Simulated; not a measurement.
# Neighbours in Cs₃SbO₃, shell by shell

Cs₃SbO₃, cubic, space group P2₁3 (No. 198), a = 9.115 Å. Cell and atoms were relaxed with PBEsol.

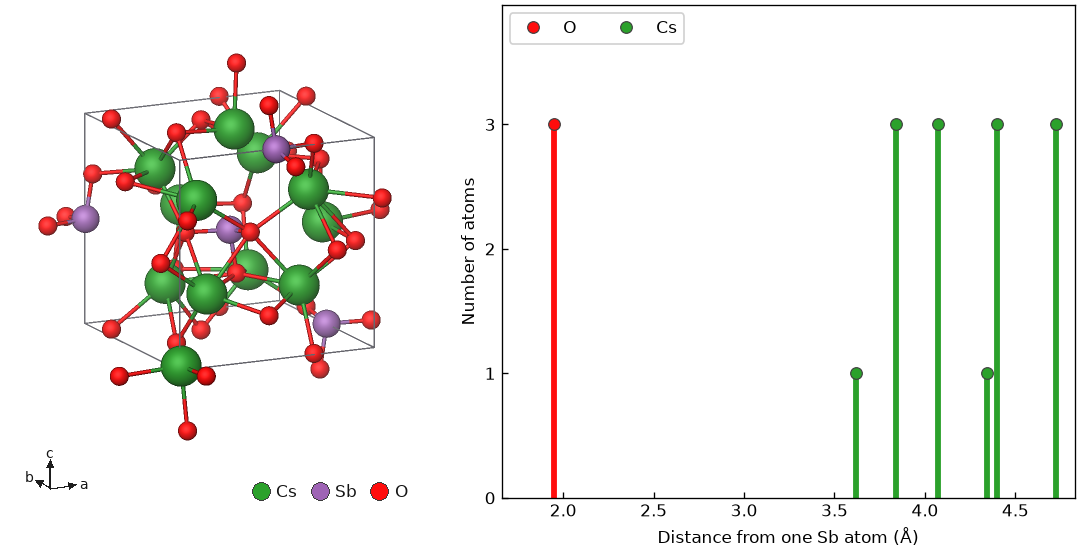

Counting outward from one Sb, the atoms come in shells: 3 O at 1.95 Å, 1 Cs at 3.62 Å, 3 Cs at 3.84 Å and 3 Cs at 4.07 Å. These are the distances at which a pair distribution function of the crystal peaks.

| distance (Å) | element | atoms |
| --- | --- | --- |
| 1.952 | O | 3 |
| 3.622 | Cs | 1 |
| 3.839 | Cs | 3 |
| 4.071 | Cs | 3 |
| 4.341 | Cs | 1 |
| 4.401 | Cs | 3 |
| 4.723 | Cs | 3 |

The structure is taken as given: this run doesn't tell whether it is the form that the compound takes at room conditions.

Cost of the run (cell relaxation, PBEsol, Cs3SbO3, 28 atoms, k-mesh 3×3×3, cutoff 420 eV): 68 s of wall time on 4 threads of Arm Neoverse V2, shared host.
